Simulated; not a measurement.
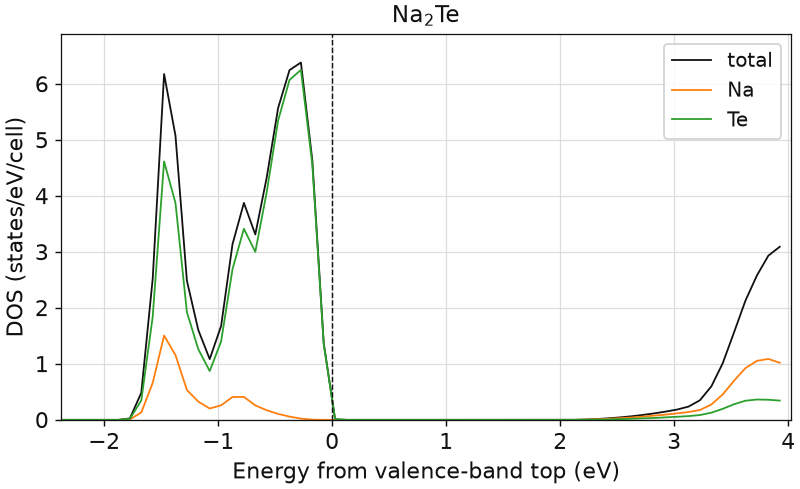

Density of states. Energies are counted from the top of the valence band. The partial curves are projected on Löwdin-orthogonalised atomic shells; they sum to less than the total at higher energies, where shells without a projector contribute.

System: Na₂Te, space group Fm-3m, 3 atoms in the cell.

Space group Fm-3m (No. 225). a = 7.314 Å, b = 7.314 Å, c = 7.314 Å, α = 90.00°, β = 90.00°, γ = 90.00°
```csv
atom,site,symmetry,x,y,z
Na,8c,-43m,0.2500,0.7500,0.7500
Te,4a,m-3m,0.0000,0.0000,0.0000
```

DFT PBE, scalar-relativistic, plane waves, PAW, no spin polarisation, 4×4×4 k mesh, 420 eV cutoff.

### Is there a gap at the Fermi level, and how wide?

There is a gap; over the k points computed it is 2.05 eV.

### How wide is the upper valence band?

The upper group of valence states starts about 1.7 eV under the valence-band top, with a gap beneath it; it holds about 6 electrons a cell.

### Which states form the top of the valence band?

By projected weight, the top eV of the valence band is Te almost alone.

The k mesh is coarse for this system. Spin-orbit coupling is left out, which matters for Te.

Cost: the PBE single point behind this (3 atoms in its input) took 2.9 s on one thread (processor not recorded). Command: `dft run input.yaml --threads 1 --pin off --max-ram 1331MiB --backend cpu --events-out ev --progress --plain --runs-dir out`. The program was a development build.
